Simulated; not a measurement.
# The substitutional impurity Tl_Al in AlN (F-43m) at charge 0, part 2 of 2

One charge state (0) of a substitutional impurity in AlN (F-43m), run in a cell of 54 host atoms with 1 Al taken out and 1 Tl put in.

Plane-wave PAW DFT, r2SCAN; relaxation and single points of a defect supercell.

So far: Set-up; Geometry, r2SCAN.

### 3. Single point

Level of this step: plane-wave PAW DFT, r2SCAN; single point of a neutral defect supercell on the structure relaxed with r2SCAN; PAW set soft_1.

The relaxed structure is kept and the sampling changed to a 2×2×2 shifted mesh. This run also reports how far each state near the gap is spread.

The sampling is now a 2×2×2 shifted mesh.

Input file q0.point/input.yaml:

```yaml
crystal:
  checkpoint: "../q0.relax.run"
  host: checkpoint
basis:
  ecutwfc: 500
  xc_grid: 2
hamiltonian:
  xc: r2scan
  pseudopotentials: { kind: paw, paw: { folder: soft_1 } }
kpoints:
  mp_grid: { grid: [2, 2, 2], shift: [0.5, 0.5, 0.5] }
scf:
  occupations: { method: fermi_dirac, width: 0.01 }
  max_iter: 80
output:
  forces: true
  eigenvalues: true
  charged_corrections:
    epsilon: 4.64
    static_epsilon: 8.51
    defect_position: [0.333333, 0.666667, 0.666667]
  eigenstates: { localisation: true }
  populations: true
  band_densities: [{ bands: [v1, v1] }, { bands: [c1, c1] }]
  write_density: true
  write_potential: true
  volumetric_format: npy
  elf: true
checkpoint:
  read: "../q0.relax.run"
  write: "../q0.point.run"
  compress: false
  write_wavefunctions: false
  write_every: 100000
```

Started as:

```bash
$ dft run input.yaml --threads 4 --pin off --max-ram 7536MiB --backend cpu --events-out ev --progress --plain --runs-dir out
```

Numbers of over 12 decimals in the logs are rounded to 6 here.

The log of the run:

```text
[...]
crystal.checkpoint: the structure is that of <dir>, a `relax` run, at its step 6: its result, under r2scan at a charge of 0 e; 54 atoms read, 0 with a starting moment; crystal.structure_sha256 for this input is
[...]
Crystal: 54 atoms, lattice volume = 563.102 Å³
Basis set: ecut = 500 eV, 14331 PW (Γ), exchange–correlation on 144×144×144 points (8 copies of the dense FFT grid, shifted against one another)
Bands: 167, of which v1, the nominal top of the filled ones, is band 113 counted from 1 (112 counted from 0)
Symmetry: 1 space group operations
[...]
k-points: 4 of 8 (time reversal used)
[...]
Stability of the state it starts from, as read at its close in the unpolarized treatment: not read negative (Ritz values of 1 − χ₀K, real part plus size of imaginary part, from 1.1 to 1.9, by its mixing steps under no symmetry)
[...]
SCF iter   7: F=-35981.720985 eV  HF=-35981.720985 eV  |F-HF|=3.43e-8  |Δ(HF+E_count)|=   8.70e-9  Δρ=3.66e-6  dr2=6.13e-8  dr2_τ=1.06e-8  ethr=4.42e-11  ⟨swp⟩=16.0  Hψ=4378  notcnv=0
SCF 1 converged in 7 iterations: F = -35981.720985 eV  dr2 = 6.13e-8
[...]
SCF converged after 7 iterations
Free energy (F): -35981.720985 eV
[...]
Internal energy: -35981.720985 eV  (E = F + TS)
E sigma→0 (E₀):  -35981.720985 eV
Fermi energy:    9.431528 eV
[...]
--- Forces (eV/Å), atoms counted from 1 ---
  atom   1  Al     0.03668486     0.04016349     0.04609700
  atom   2  N     -0.03928029    -0.03270237    -0.03951082
  [... 2 atoms left out ...]
  atom   5  Al     0.03219008     0.04351833     0.07132768
  [... 12 atoms left out ...]
  atom  18  N      0.08895442     0.01127159     0.00223925
  [... 2 atoms left out ...]
  atom  21  Al     0.07133436     0.04242418     0.03314072
  [... 8 atoms left out ...]
  atom  30  N      0.01529811     0.08612761     0.01620081
  [... 2 atoms left out ...]
  atom  33  Al     0.02716723     0.02129648     0.01175841
  atom  34  N     -0.00086791     0.01120776     0.09099222
  atom  35  Tl    -0.02908221    -0.02736948    -0.04396949
  atom  36  N     -0.11036738    -0.10199767    -0.11153765
  [... 10 atoms left out ...]
  atom  47  Al     0.04559407     0.02757332     0.06605225
  [... 3 atoms left out ...]
  atom  51  Al     0.04529882     0.06524953     0.03369088
  [... 3 atoms left out ...]
  max |Σ_I F_I| component: 6.49e-3 eV/Å
--- Band table (eV) ---
[...]
[... further k-points left out ...]
--- Löwdin populations: 54 sites ---
  site symbol       q [e]
     0     Al      1.8875
     1      N      6.0448
  [... 2 atoms left out ...]
     4     Al      1.8808
  [... 12 atoms left out ...]
    17      N      5.9835
  [... 2 atoms left out ...]
    20     Al      1.8807
  [... 8 atoms left out ...]
    29      N      5.9832
  [... 2 atoms left out ...]
    32     Al      1.8799
    33      N      5.9833
    34     Tl     12.2524
    35      N      5.9792
  [... 10 atoms left out ...]
    46     Al      1.8808
  [... 3 atoms left out ...]
    50     Al      1.8808
  [... 3 atoms left out ...]
  spilling = 0.007626 (of n_electrons = 226.000000)
--- Band densities, each state counted as filled ---
  window                                       electrons  max residual (eV)  cut levels
  bands: [v1, v1]                               2.000000             2.2e-9           1
  bands: [c1, c1]                               2.000000             2.9e-4           0
```

It took 49 s on 4 threads of Intel Xeon Platinum 8259CL at 2.50GHz (Skylake/Cascade Lake), shared host; peak memory 2.6 GiB; 2.8 min of CPU time.

The column dr2 measures how far the density is from self-consistency, as an energy; F and HF (Harris–Foulkes) agree once it is small.

Under r2SCAN at a 2×2×2 shifted mesh the largest force component on this structure is 0.11 eV/Å, so it isn't at rest in these settings.

From eigenstates.tsv, first k-point; energies on the run's zero. The participation number counts the atoms that a state is spread over, of 54; bands count from 0.

| spin | band | energy (eV) | occupation | participation | largest share on | share |
| --- | --- | --- | --- | --- | --- | --- |
| both | 107 | 6.747 | 2.00 | 28.4 | N32 | 0.07 |
| both | 108 | 6.898 | 2.00 | 26.2 | N44 | 0.06 |
| both | 109 | 6.899 | 2.00 | 26.2 | N40 | 0.06 |
| both | 110 | 6.982 | 2.00 | 7.7 | N36 | 0.30 |
| both | 111 | 7.375 | 2.00 | 8.4 | N34 | 0.26 |
| both | 112 | 7.376 | 2.00 | 8.4 | N30 | 0.24 |
| both | 113 | 11.503 | 0.00 | 12.6 | Tl35 | 0.19 |
| both | 114 | 12.219 | 0.00 | 49.1 | Al37 | 0.03 |
| both | 115 | 12.280 | 0.00 | 49.0 | Al27 | 0.03 |
| both | 116 | 12.280 | 0.00 | 49.0 | Al15 | 0.03 |
| both | 117 | 12.844 | 0.00 | 37.0 | Tl35 | 0.09 |

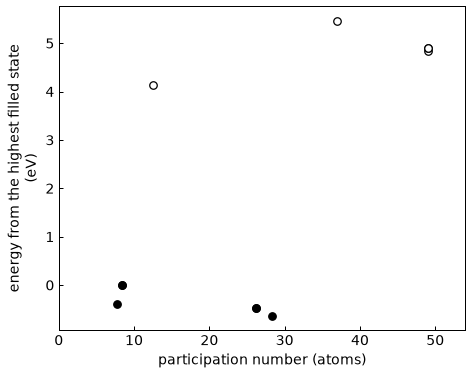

States next to the filling edge at the first k-point: energy against spread. Filled marks are occupied, open marks empty.

Under r2SCAN at the first k-point of a 2×2×2 shifted mesh, the highest filled state is spread over 8 of 54 atoms, and the lowest empty one, 4.13 eV above it, is spread over 13 of 54 atoms.

Löwdin populations of the atoms near the centre, and their excess over far atoms of the same element, which can also hold differences between inequivalent host sites (the log counts sites from 0):

| atom | distance from the centre (Å) | electrons | excess |
| --- | --- | --- | --- |
| Tl35 | 0.03 | 12.252 | - |
| N34 | 2.13 | 5.983 | -0.069 |
| N18 | 2.13 | 5.983 | -0.068 |
| N30 | 2.14 | 5.983 | -0.069 |
| N36 | 2.17 | 5.979 | -0.073 |
| Al21 | 3.12 | 1.881 | -0.004 |
| Al51 | 3.12 | 1.881 | -0.004 |
| Al5 | 3.13 | 1.881 | -0.004 |

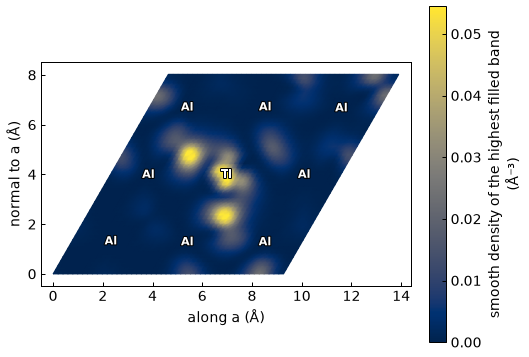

Smooth density of the highest filled band in the ac plane at fractional y = 0.667, through the centre, with atoms of Al and Tl within 0.45 Å of it.

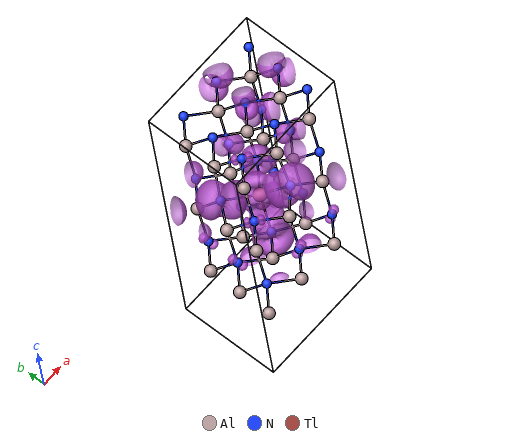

Surface of smooth density of the highest filled band = 0.012 Å⁻³, which holds about 70 % of the integral of its size.

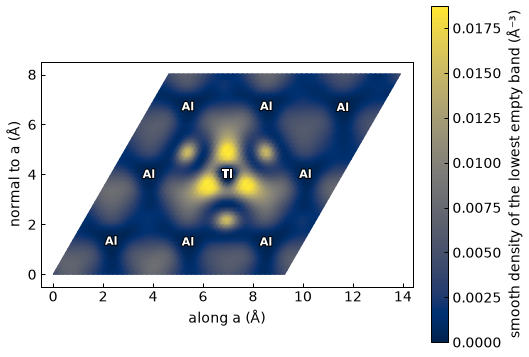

Smooth density of the lowest empty band in the ac plane at fractional y = 0.667, through the centre, with atoms of Al and Tl within 0.45 Å of it.

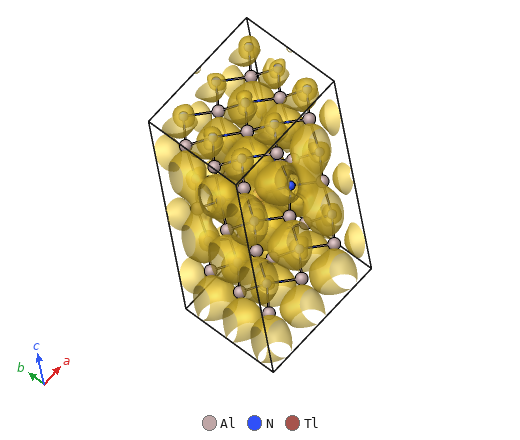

Surface of smooth density of the lowest empty band = 0.0037 Å⁻³, which holds about 70 % of the integral of its size.

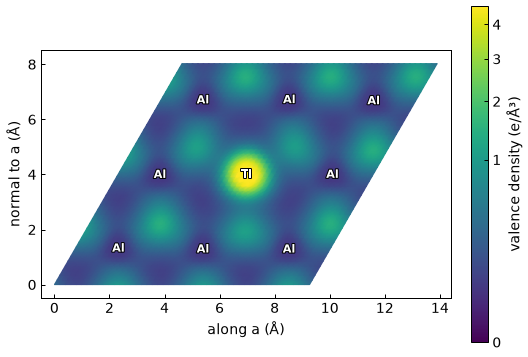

Valence density in the ac plane at fractional y = 0.667, through the centre, with atoms of Al and Tl within 0.45 Å of it. It is the smooth field of the valence electrons, not physical close to the nuclei. The colour scale is stretched toward low values.

From the caveats of place-levels on the r2SCAN run of this state at a 2×2×2 shifted mesh, each cut to its opening words:

- charge 0: its alignment with the host at atomic sites is doubtful: the mean over the far sites moves by +0.1902 eV from their farther parts to their nearer, more than [...]

### 4. Outcome

| Property | Result |
| --- | --- |
| charge | 0 |
| total moment | none, the run has no spin polarisation |
| energy gained in the first finished relaxation of this state as set up | 5.27 eV, from the randomly displaced start |
| largest displacement from the ideal sites | 0.27 Å |
| neighbours of Tl35 | N 2.14, N 2.14, N 2.14, N 2.14, Al 3.11, Al 3.12, Al 3.12, Al 3.13, Al 3.13, Al 3.13, Al 3.13, Al 3.13, Al 3.13, Al 3.15 Å |
| move of Tl35 off its site | 0.02 Å |
| highest filled state at the first k-point | spread over 8 of 54 atoms |
| lowest empty state at the first k-point | 4.13 eV above it, spread over 13 of 54 atoms |

In words: At charge 0 the cell relaxes by 5.27 eV from its start (a figure that depends in part on that start) in its first finished relaxation; after the last one (r2SCAN) atoms stand up to 0.27 Å from the ideal sites; at the first k-point the highest filled state is spread over 8 of 54 atoms and the lowest empty one lies 4.13 eV above it. place-levels (r2SCAN) holds charge 0 at 0 μB (lowest) and 2 μB (3.71 eV over the lowest), and puts (+1/0) at -0.01 eV and (0/−1) at 4.19 eV (with band filling) above the valence top, with a gap of 3.92 eV. The energy fell by 5.271 eV from the randomly displaced start; against the sites as typed, N36 ends farthest off, by 0.27 Å, once the mean shift is taken out. Keep in mind: r2SCAN makes the gap too small and tends to spread out bound carriers; spin–orbit coupling, which can matter with heavy atoms, is left out; force components of up to 0.11 eV/Å remain in a run at the final settings.

[Logs are printed without paths, hosts, clocks, repeated set-up lines and the standing remarks that a program may print on its own settings, such as how far it seeks lower states.]

[Hosts, paths, dates, database ids (printed as entryN), source tags and the programs' standing remarks are cut or masked in the printed files.]

[A defect's name tells the site on which it was built; relaxed atoms can leave that site.]

[For some hosts the program warned that the k-mesh of the response run may be too coarse for force constants and the static dielectric constant; such warnings are not shown here.]
